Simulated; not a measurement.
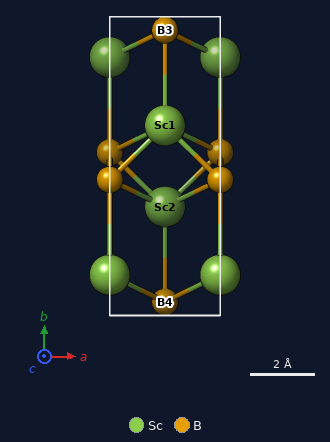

**Figure 1.** The input geometry (ball-and-stick view of the cell 2 times as large as that of the calculation, set on its symmetry axes, along the c axis; atoms are numbered from 1 in the order of the input). An atom can appear more than once, as a periodic image.

Run report: ScB, geometry relaxation

- system: ScB (4 atoms in the cell)
- method: DFT PBEsol, scalar-relativistic, plane waves, PAW, no spin polarisation

The structure was made by swapping elements on the sites of another compound; it need not be a known phase. It belongs to a series of runs on one base structure; here: Ga -> B on all its sites, cell and atoms relaxed. Figures and captions count atoms from 1; the log counts them from 0 in places.

**The input**
```yaml
crystal:
  lattice:
    - [1.7521791694, -4.7372783245, 0.0]
    - [1.7521791694, 4.7372783245, 0.0]
    - [0.0, 0.0, 3.1592256299]
  atoms:
    - { symbol: Sc, position: [0.8642488755, 0.1357511245, 0.75] }
    - { symbol: Sc, position: [0.1357511245, 0.8642488755, 0.25] }
    - { symbol: B, position: [0.5456864329, 0.4543135671, 0.75] }
    - { symbol: B, position: [0.4543135671, 0.5456864329, 0.25] }
basis:
  ecutwfc: 420
kpoints:
  mp_grid: { grid: [12, 12, 14] }
hamiltonian:
  xc: pbesol
scf:
  occupations: { method: gaussian, width: 0.1 }
output:
  forces: true
  stress: true
  eigenvalues: true
relax:
  adjacent_minimum: "off"
  f_tol: 0.01
  max_steps: 60
  cell: { stress_tol: 0.1 }
```

Run on 1 thread of Arm Neoverse V1, 24 GiB of memory available, shared host.

Run as:
```bash
dft run input.yaml --threads 1 --pin off --max-ram 2560MiB --backend cpu --events-out ev --progress --plain --runs-dir out
```

**Log**
```
Engine: dft, aarch64-unknown-linux-gnu
Pseudopotentials: kind: paw
Pseudopotential: Sc, paw, valence charge 11, recommended cutoff 420 eV (normal), Sc.paw
Pseudopotential: B, paw, valence charge 3, recommended cutoff 420 eV (normal), B.paw
Functional definition: PBEsol
  exchange = pbesol_x
  correlation = pbesol_c
Crystal: 4 atoms, lattice volume = 52.447 Å³
Basis set: ecut = 420 eV, 1009 PW (Γ), exchange–correlation on 72×72×48 points (8 copies of the dense FFT grid, shifted against one another)
Bands: 18, of which v1, the nominal top of the filled ones, is band 14 counted from 1 (13 counted from 0)
Symmetry: 8 space group operations
Space group: Cmcm (ITA 63), of the structure as read, at distance tolerance 3.7e-5 Å
k-points: 344 of 2016
Non-local potential: Sc, projectors of the file, l = 0: 3, l = 1: 2, l = 2: 3, l = 3: 1
Non-local potential: B, projectors of the file, l = 0: 2, l = 1: 2, l = 2: 1
PAW form: soft (Blöchl's): semilocal exchange-correlation on the pseudo side does not see the compensation charge
PAW frozen core: Sc, regenerated for the run's functional, and the local potential with it (the file was generated under x = pbe(κ = 0.804, μ = 0.2195149727645171), c = pbe(β = 0.06672455060314922))
PAW frozen core: B, regenerated for the run's functional, and the local potential with it (the file was generated under x = pbe(κ = 0.804, μ = 0.2195149727645171), c = pbe(β = 0.06672455060314922))
PAW one-centre angular grid: Sc, 590 points (default); XC on 64 Gauss nodes
PAW one-centre angular grid: B, 110 points (default); XC on 64 Gauss nodes
Initial density: superposition of atomic densities (neutral atoms: chi_scale 0, normalization atom), corrected by the library's trained network
Initial wavefunctions: pseudopotential atomic-orbital guess
Functional: x = pbesol(κ = 0.804, μ = 0.12345679012345678), c = pbesol(β = 0.046)
SCF iter   1: F=—  HF=-4530.352929 eV  |F-HF|=—  |Δ(HF+E_count)|=         —  Δρ=5.28e-3  dr2=2.34e-2  ethr=1.77e-3  ⟨swp⟩=4.0  Hψ=24423  notcnv=0
preconditioner: auto → Kerker (q_TF=auto, 2.457 Å⁻¹)  [metal: Δε(μ)=0.005 eV  Ē_g=5.383 eV  σ=0.100 eV  W_gap=0.03  n_scr=12 (ndim 8)  ℏωp=17.8 eV  f_vac=0.000  D(μ)=2.15/eV (n_scr^D=18)]
SCF iter   2: F=—  HF=-4530.349063 eV  |F-HF|=—  |Δ(HF+E_count)|=   3.87e-3  Δρ=3.11e-3  dr2=9.99e-3  ethr=8.35e-5  ⟨swp⟩=1.0  Hψ=8944  notcnv=0
SCF iter   3: F=—  HF=-4530.346632 eV  |F-HF|=—  |Δ(HF+E_count)|=   2.43e-3  Δρ=5.86e-4  dr2=5.40e-4  ethr=3.57e-5  ⟨swp⟩=2.0  Hψ=7834  notcnv=0
SCF iter   4: F=—  HF=-4530.346505 eV  |F-HF|=—  |Δ(HF+E_count)|=   1.27e-4  Δρ=1.85e-4  dr2=1.69e-5  ethr=1.93e-6  ⟨swp⟩=2.0  Hψ=7859  notcnv=0
SCF iter   5: F=—  HF=-4530.346515 eV  |F-HF|=—  |Δ(HF+E_count)|=   1.00e-5  Δρ=2.29e-5  dr2=2.62e-7  ethr=6.03e-8  ⟨swp⟩=2.1  Hψ=7993  notcnv=0
SCF iter   6: F=-4530.346515 eV  HF=-4530.346515 eV  |F-HF|=3.94e-9  |Δ(HF+E_count)|=   1.04e-8  Δρ=4.25e-6  dr2=1.01e-8  ethr=3.57e-10  ⟨swp⟩=5.3  Hψ=24309  notcnv=0
SCF 1 converged in 6 iterations: F = -4530.346515 eV  dr2 = 1.01e-8
  greatest PAW one-centre occupation: 0.998 electrons in one spin orbital (limit 2), on the Sc atom at site 1 (counted from 0), in its partial waves of l = 0
relax step   1: F+E_penalty+E_count = -4530.34651461 eV  Δ(F+E_penalty+E_count) = +0.000e0 eV  max|allowed force component| = 4.323e-2 eV/Å  Δτ_max = 0.0000 Å  P = +0.013 GPa  Ω = 52.447 Å³  (6 SCF iters, dr2 threshold 1.00e-7 eV, accepted)
Crystal: 4 atoms, lattice volume = 52.166 Å³
Initial density: handed on by an earlier stage of this run
Initial wavefunctions: those handed on with the density
iter 1 solved again at ethr=4.94e-6 eV; its pass at ethr=3.10e-3 eV (dr2=1.38e-3 eV) is discarded
SCF iter   1: F=—  HF=-4530.347189 eV  |F-HF|=—  |Δ(HF+E_count)|=         —  Δρ=1.08e-3  dr2=1.38e-3  ethr=4.94e-6  ⟨swp⟩=1.9  Hψ=39212  notcnv=0
preconditioner: auto → Kerker (q_TF=auto, 2.460 Å⁻¹)  [metal: Δε(μ)=0.001 eV  Ē_g=5.349 eV  σ=0.100 eV  W_gap=0.01  n_scr=12 (ndim 8)  ℏωp=17.8 eV  f_vac=0.000  D(μ)=2.22/eV (n_scr^D=26)]
SCF iter   2: F=—  HF=-4530.346954 eV  |F-HF|=—  |Δ(HF+E_count)|=   2.35e-4  Δρ=6.34e-4  dr2=5.90e-4  ethr=4.94e-6  ⟨swp⟩=1.0  Hψ=6192  notcnv=0
SCF iter   3: F=—  HF=-4530.346776 eV  |F-HF|=—  |Δ(HF+E_count)|=   1.78e-4  Δρ=9.39e-5  dr2=8.05e-6  ethr=2.11e-6  ⟨swp⟩=2.0  Hψ=7927  notcnv=0
SCF iter   4: F=—  HF=-4530.346789 eV  |F-HF|=—  |Δ(HF+E_count)|=   1.22e-5  Δρ=3.29e-5  dr2=5.06e-7  ethr=2.88e-8  ⟨swp⟩=2.0  Hψ=8002  notcnv=0
SCF iter   5: F=-4530.346788 eV  HF=-4530.346788 eV  |F-HF|=4.02e-9  |Δ(HF+E_count)|=   8.50e-8  Δρ=6.45e-6  dr2=1.77e-8  ethr=1.43e-9  ⟨swp⟩=5.1  Hψ=24758  notcnv=0
SCF 2 converged in 5 iterations: F = -4530.346788 eV  dr2 = 1.77e-8
relax step   2: F+E_penalty+E_count = -4530.34678842 eV  Δ(F+E_penalty+E_count) = -2.738e-4 eV  max|allowed force component| = 5.802e-2 eV/Å  Δτ_max = 0.0108 Å  P = +0.286 GPa  Ω = 52.166 Å³  energy of the carried Pulay correction = +1.694e-4 eV  (5 SCF iters, dr2 threshold 4.00e-7 eV, accepted)
Crystal: 4 atoms, lattice volume = 52.352 Å³
iter 1 solved again at ethr=1.78e-6 eV; its pass at ethr=3.10e-3 eV (dr2=4.99e-4 eV) is discarded
SCF iter   1: F=—  HF=-4530.347284 eV  |F-HF|=—  |Δ(HF+E_count)|=         —  Δρ=6.16e-4  dr2=4.86e-4  ethr=1.78e-6  ⟨swp⟩=2.1  Hψ=37622  notcnv=0
preconditioner: auto → Kerker (q_TF=auto, 2.458 Å⁻¹)  [metal: Δε(μ)=0.006 eV  Ē_g=5.351 eV  σ=0.100 eV  W_gap=0.03  n_scr=12 (ndim 8)  ℏωp=17.8 eV  f_vac=0.000  D(μ)=2.19/eV (n_scr^D=18)]
SCF iter   2: F=—  HF=-4530.347202 eV  |F-HF|=—  |Δ(HF+E_count)|=   8.11e-5  Δρ=3.66e-4  dr2=2.04e-4  ethr=1.74e-6  ⟨swp⟩=1.0  Hψ=6192  notcnv=0
SCF iter   3: F=—  HF=-4530.347154 eV  |F-HF|=—  |Δ(HF+E_count)|=   4.84e-5  Δρ=5.24e-5  dr2=2.40e-6  ethr=7.27e-7  ⟨swp⟩=2.0  Hψ=7997  notcnv=0
SCF iter   4: F=-4530.347153 eV  HF=-4530.347153 eV  |F-HF|=6.29e-8  |Δ(HF+E_count)|=   8.87e-7  Δρ=1.82e-5  dr2=1.46e-7  ethr=1.43e-9  ⟨swp⟩=5.7  Hψ=27004  notcnv=0
SCF 3 converged in 4 iterations: F = -4530.347153 eV  dr2 = 1.46e-7
relax step   3: F+E_penalty+E_count = -4530.34715304 eV  Δ(F+E_penalty+E_count) = -3.646e-4 eV  max|allowed force component| = 9.333e-3 eV/Å  Δτ_max = 0.0065 Å  P = +0.055 GPa  Ω = 52.352 Å³  energy of the carried Pulay correction = +5.713e-5 eV  (4 SCF iters, dr2 threshold 4.00e-7 eV, accepted)
Crystal: 4 atoms, lattice volume = 52.348 Å³
iter 1 solved again at ethr=3.95e-8 eV; its pass at ethr=3.10e-3 eV (dr2=1.11e-5 eV) is discarded
SCF iter   1: F=—  HF=-4530.347165 eV  |F-HF|=—  |Δ(HF+E_count)|=         —  Δρ=9.67e-5  dr2=1.11e-5  ethr=3.95e-8  ⟨swp⟩=2.2  Hψ=38598  notcnv=0
preconditioner: auto → Kerker (q_TF=auto, 2.458 Å⁻¹)  [metal: Δε(μ)=0.005 eV  Ē_g=5.348 eV  σ=0.100 eV  W_gap=0.03  n_scr=12 (ndim 8)  ℏωp=17.8 eV  f_vac=0.000  D(μ)=2.21/eV (n_scr^D=26)]
SCF iter   2: F=—  HF=-4530.347176 eV  |F-HF|=—  |Δ(HF+E_count)|=   1.07e-5  Δρ=5.26e-5  dr2=3.22e-6  ethr=3.95e-8  ⟨swp⟩=1.1  Hψ=6309  notcnv=0
SCF iter   3: F=—  HF=-4530.347175 eV  |F-HF|=—  |Δ(HF+E_count)|=   8.54e-7  Δρ=1.08e-5  dr2=2.00e-7  ethr=1.15e-8  ⟨swp⟩=2.2  Hψ=7787  notcnv=0
SCF iter   4: F=-4530.347175 eV  HF=-4530.347175 eV  |F-HF|=6.04e-9  |Δ(HF+E_count)|=   5.70e-8  Δρ=3.05e-6  dr2=9.06e-9  ethr=2.66e-10  ⟨swp⟩=4.4  Hψ=20887  notcnv=0
SCF 4 converged in 4 iterations: F = -4530.347175 eV  dr2 = 9.06e-9
relax step   4: F+E_penalty+E_count = -4530.34717474 eV  Δ(F+E_penalty+E_count) = -2.171e-5 eV  max|allowed force component| = 6.718e-3 eV/Å  Δτ_max = 0.0007 Å  P = +0.037 GPa  Ω = 52.348 Å³  energy of the carried Pulay correction = +5.943e-5 eV  (4 SCF iters, dr2 threshold 7.46e-8 eV, accepted)
Initial wavefunctions: pseudopotential atomic-orbital guess (no wavefunctions were taken with the density)
iter 1 solved again at ethr=1.75e-8 eV; its pass at ethr=3.10e-3 eV (dr2=4.89e-6 eV) is discarded
SCF iter   1: F=—  HF=-4530.347108 eV  |F-HF|=—  |Δ(HF+E_count)|=         —  Δρ=9.75e-6  dr2=1.35e-8  ethr=1.75e-8  ⟨swp⟩=3.0  Hψ=42643  notcnv=0
preconditioner: auto → Kerker (q_TF=auto, 2.458 Å⁻¹)  [metal: Δε(μ)=0.005 eV  Ē_g=5.349 eV  σ=0.100 eV  W_gap=0.03  n_scr=12 (ndim 8)  ℏωp=17.8 eV  f_vac=0.000  D(μ)=2.20/eV (n_scr^D=26)]
SCF iter   2: F=—  HF=-4530.347121 eV  |F-HF|=—  |Δ(HF+E_count)|=   1.27e-5  Δρ=5.22e-6  dr2=5.54e-9  ethr=4.83e-11  ⟨swp⟩=2.4  Hψ=10556  notcnv=0
SCF iter   3: F=—  HF=-4530.347121 eV  |F-HF|=—  |Δ(HF+E_count)|=   2.76e-9  Δρ=5.53e-7  dr2=2.15e-10  ethr=1.98e-11  ⟨swp⟩=2.1  Hψ=7971  notcnv=0
SCF iter   4: F=-4530.347121 eV  HF=-4530.347121 eV  |F-HF|=9.09e-13  |Δ(HF+E_count)|=  4.00e-11  Δρ=1.49e-7  dr2=5.53e-12  ethr=1.00e-12  ⟨swp⟩=4.9  Hψ=21934  notcnv=0
SCF 5 converged in 4 iterations: F = -4530.347121 eV  dr2 = 5.53e-12
relax step   5: F+E_penalty+E_count = -4530.34712112 eV  Δ(F+E_penalty+E_count) = +5.362e-5 eV  max|allowed force component| = 6.739e-3 eV/Å  Δτ_max = 0.0000 Å  P = +0.036 GPa  Ω = 52.348 Å³  stress off target by 4.54e-2 GPa  SCF on the basis re-selected at this cell (its energy is not comparable with the rows above)  (4 SCF iters)
```

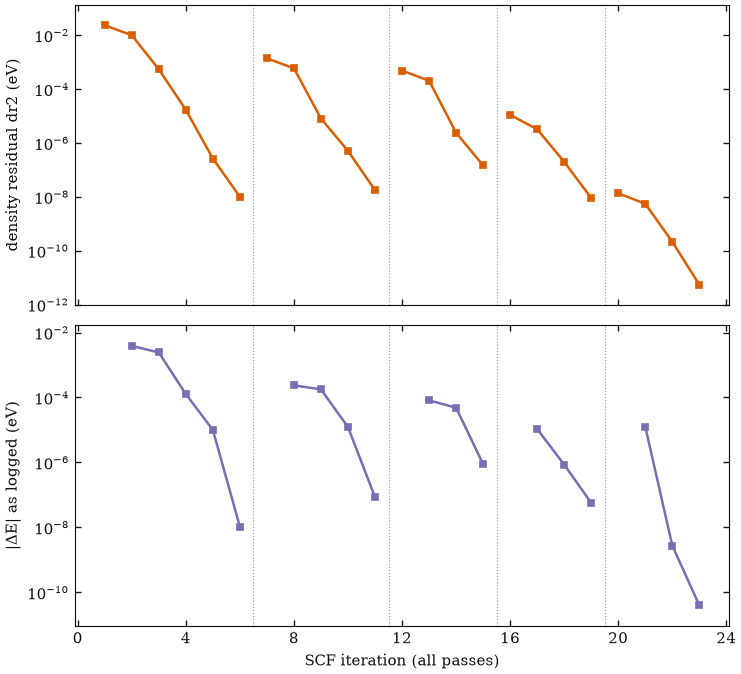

**Figure 2.** Convergence of the self-consistent field: density residual dr2 and size of the energy change against the SCF iteration. The dotted lines part the SCF passes of the relaxation: geometry steps, rejected trials and re-solves on a re-selected basis. The 5 passes take 4 to 6 iterations each, 23 in all.

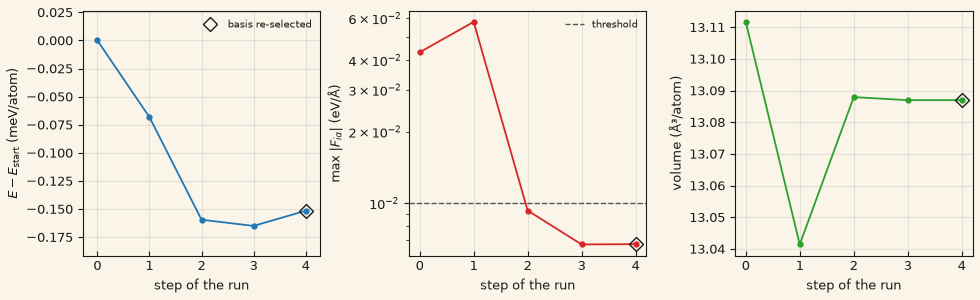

**Figure 3.** Progress of the relaxation, step by step (the first geometry is step 0 here and step 1 in the log). After 3 geometry steps the energy has fallen by 0.2 meV per atom. Largest force component: 0.043 eV/Å at the start, 0.0067 eV/Å at the end. Pressure: 0.01 GPa at the start and 0.04 GPa at the end. The largest moves relative to the cell, 0.005 Å, are those of Sc1 and Sc2. Largest moves by element: Sc 0.005 Å, B 0.002 Å. Cell: a 3.504 → 3.514 Å (+0.3 %), b 9.475 → 9.436 Å (−0.4 %), c 3.159 → 3.157 Å (−0.1 %). Volume −0.2 %. Distances before and after: Sc1–B3 3.018 → 2.999 Å. The space group stays Cmcm (No. 63). A last SCF at the same geometry on a re-selected plane-wave basis shifts the energy by +0.0 meV per atom. (Atoms are counted from 1 in the order of the input.)

```
basis re-selected at this cell: Δ(F+E_penalty+E_count) = +5.362e-5 eV, ΔP = -0.001 GPa vs the last step (what re-selecting the basis moved, of the pressure what is left beyond the Pulay correction that the steps carried, after the strain that the cell walked since its last selection, with what the two solves' SCF thresholds leave and, on support functions, any second-order correction that the steps lacked; it is no measure of the basis error at this ecutwfc). This SCF's stress stands 4.54e-2 GPa from its target on what of the cell is left free (relax.cell.stress_tol is 1.00e-1 GPa) and its largest allowed force component is 6.74e-3 eV/Å (relax.f_tol is 1.00e-2 eV/Å): within both
SCF converged after 4 iterations
Free energy (F): -4530.347121 eV
Harris-Foulkes:  -4530.347121 eV  (|F-HF|=9.09e-13)
Internal energy: -4530.336102 eV  (E = F + TS)
E sigma→0 (E₀):  -4530.341612 eV
Entropy (-TS):   -0.011019 eV (-2.755 meV/atom)
Fermi energy:    11.319722 eV
--- Per-component energies (eV) ---
  E_band       = -244.534992
  E_kinetic    = 622.403517
  E_local      = -1548.538063  (includes V_loc(G=0)·N_el)
  E_nonlocal   = 189.503741
  E_hartree    = 532.860885
  E_xc         = -273.069073
  E_vxc        = -336.587517  (∫ρ·V_xc dr)
  E_paw        = -2014.857455  (= ΣΔE_a)
  E_vpaw       = -237.038463  (= ΣTr[D̂ρ^β])
  E_aug_tail   = 0.000011  (compensation charges beyond the density's cutoff)
  E_ewald      = -2038.927137
  E_core_change = 0.287472  (= ΣΔE_core)
  E_smearing   = -0.011019  (= −TS)
  E_closure    = 0.000000  (closes the sum)
  Σ components = -4530.347121   (vs F -4530.347121, Δ=0.00e0)
--- Forces (eV/Å), atoms counted from 1 ---
  atom   1  Sc     0.00000000     0.00219711     0.00000000
  atom   2  Sc     0.00000000    -0.00219711     0.00000000
  atom   3  B      0.00000000    -0.00673852     0.00000000
  atom   4  B      0.00000000     0.00673852     0.00000000
  max |Σ_I F_I| component: 0.00e0 eV/Å
--- Stress (GPa, compression-positive) ---
        0.036625       0.000000       0.000000
        0.000000       0.026197       0.000000
        0.000000       0.000000       0.045354
  P = ⅓ Tr σ = 0.0361 GPa (0.361 kbar)
--- Band table (eV; the first three rows and the last of 344) ---
  k-point 0: bands = ["-37.1548", "-37.0429", "-16.2088", "-15.8681", "-15.8104", "-15.7688", "-15.6535", "-15.5864", "1.1643", "6.7944", "9.2664", "9.3826", "9.8081", "10.6707", "12.2114", "13.4133", "14.0361", "14.3450"]
  k-point 1: bands = ["-37.1518", "-37.0427", "-16.2003", "-15.8655", "-15.8092", "-15.7831", "-15.6587", "-15.6055", "1.2300", "6.8631", "9.3184", "9.3223", "9.3974", "11.0356", "12.1943", "13.2582", "13.9952", "14.3885"]
  k-point 2: bands = ["-37.1432", "-37.0423", "-16.1756", "-15.8580", "-15.8224", "-15.8059", "-15.6743", "-15.6590", "1.4247", "7.0588", "8.4936", "9.4416", "9.4662", "11.5150", "12.1202", "12.8205", "13.9283", "14.5159"]
  k-point 343: bands = ["-37.0662", "-37.0662", "-16.1831", "-16.1831", "-15.8009", "-15.8009", "-15.7155", "-15.7155", "4.1736", "4.1736", "8.8770", "8.8770", "10.8183", "10.8183", "12.0649", "12.0649", "13.6074", "13.6074"]
--- Relaxed structure (4 steps of the walk, 4 accepted, 1 SCFs on fresh bases) ---
  F+E_penalty+E_count = -4530.34712112 eV   max|allowed force component| = 6.739e-3 eV/Å   (the final SCF, on the basis selected at the relaxed cell)
  cell:  # Å, volume = 52.3479 Å³
    - [1.7571930627825683, -4.71814106466063, 0.0]
    - [1.7571930627825683, 4.71814106466063, 0.0]
    - [0.0, 0.0, 3.1570294246004624]
  atoms:
    - { symbol: Sc, position: [0.8637186874386407, 0.13628131256135928, 0.7499999999999999] }
    - { symbol: Sc, position: [0.13628131256135928, 0.8637186874386407, 0.24999999999999997] }
    - { symbol: B, position: [0.5459009643143655, 0.45409903568563437, 0.7499999999999999] }
    - { symbol: B, position: [0.45409903568563437, 0.5459009643143655, 0.24999999999999997] }
```

**Trajectory as extended XYZ (Å, eV, eV/Å), 5 frames, from step=1 to step=5**
```
4
Lattice="1.7522 -4.7373 0.0000 1.7522 4.7373 0.0000 0.0000 0.0000 3.1592" Properties=species:S:1:pos:R:3:forces:R:3 step=1 energy=-4530.34652 pressure_GPa=0.01
Sc    1.7522   -3.4511    2.3694    0.0000   0.0432   0.0000
Sc    1.7522    3.4511    0.7898    0.0000  -0.0432   0.0000
B     1.7522   -0.4329    2.3694    0.0000   0.0002   0.0000
B     1.7522    0.4329    0.7898    0.0000  -0.0002   0.0000
4
Lattice="1.7570 -4.7081 0.0000 1.7570 4.7081 0.0000 0.0000 0.0000 3.1531" Properties=species:S:1:pos:R:3:forces:R:3 step=2 energy=-4530.34679 pressure_GPa=0.29
Sc    1.7570   -3.4190    2.3648    0.0000  -0.0580   0.0000
Sc    1.7570    3.4190    0.7883    0.0000   0.0580   0.0000
B     1.7570   -0.4337    2.3648    0.0000   0.0039   0.0000
B     1.7570    0.4337    0.7883    0.0000  -0.0039   0.0000
4
Lattice="1.7578 -4.7187 0.0000 1.7578 4.7187 0.0000 0.0000 0.0000 3.1558" Properties=species:S:1:pos:R:3:forces:R:3 step=3 energy=-4530.34715 pressure_GPa=0.06
Sc    1.7578   -3.4333    2.3669    0.0000   0.0093   0.0000
Sc    1.7578    3.4333    0.7890    0.0000  -0.0093   0.0000
B     1.7578   -0.4334    2.3669    0.0000  -0.0029   0.0000
B     1.7578    0.4334    0.7890    0.0000   0.0029   0.0000
4
Lattice="1.7572 -4.7181 0.0000 1.7572 4.7181 0.0000 0.0000 0.0000 3.1570" Properties=species:S:1:pos:R:3:forces:R:3 step=4 energy=-4530.34717 pressure_GPa=0.04
Sc    1.7572   -3.4322    2.3678    0.0000   0.0023   0.0000
Sc    1.7572    3.4322    0.7893    0.0000  -0.0023   0.0000
B     1.7572   -0.4331    2.3678    0.0000  -0.0067   0.0000
B     1.7572    0.4331    0.7893    0.0000   0.0067   0.0000
4
Lattice="1.7572 -4.7181 0.0000 1.7572 4.7181 0.0000 0.0000 0.0000 3.1570" Properties=species:S:1:pos:R:3:forces:R:3 step=5 energy=-4530.34712 pressure_GPa=0.04
Sc    1.7572   -3.4322    2.3678    0.0000   0.0022   0.0000
Sc    1.7572    3.4322    0.7893    0.0000  -0.0022   0.0000
B     1.7572   -0.4331    2.3678    0.0000  -0.0067   0.0000
B     1.7572    0.4331    0.7893    0.0000   0.0067   0.0000
```

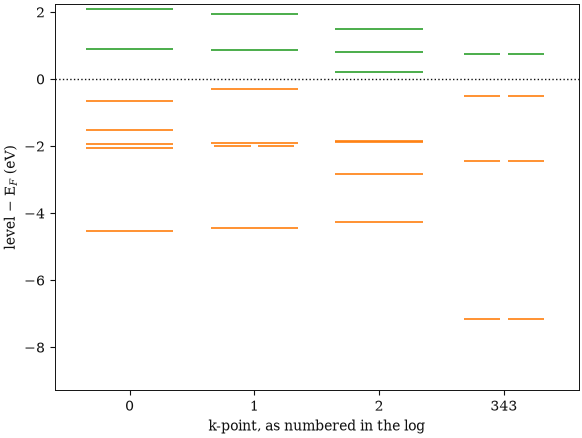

**Figure 4.** Kohn–Sham levels near the Fermi level (dotted) at the few k-points that the log prints; levels within 0.02 eV of each other stand side by side. The system is metallic on the full mesh.

**Results in brief**

| quantity | value |
| --- | --- |
| outcome | converged |
| space group (tolerance 0.01 Å) | Cmcm (63) |
| electrons treated | 28 |
| free energy | −4530.3471 eV |
| Fermi energy | 11.320 eV |
| gap on the k-point mesh | none (metallic) |
| pressure | 0.04 GPa |
| final volume | 52.35 Å³ |
| largest force (length of the vector) at the end | 0.007 eV/Å |
| final cell | a = 5.035 Å, b = 5.035 Å, c = 3.157 Å, α = 90.00°, β = 90.00°, γ = 139.15° |
| wall time | 98 s |
| peak memory | 0.57 GiB |
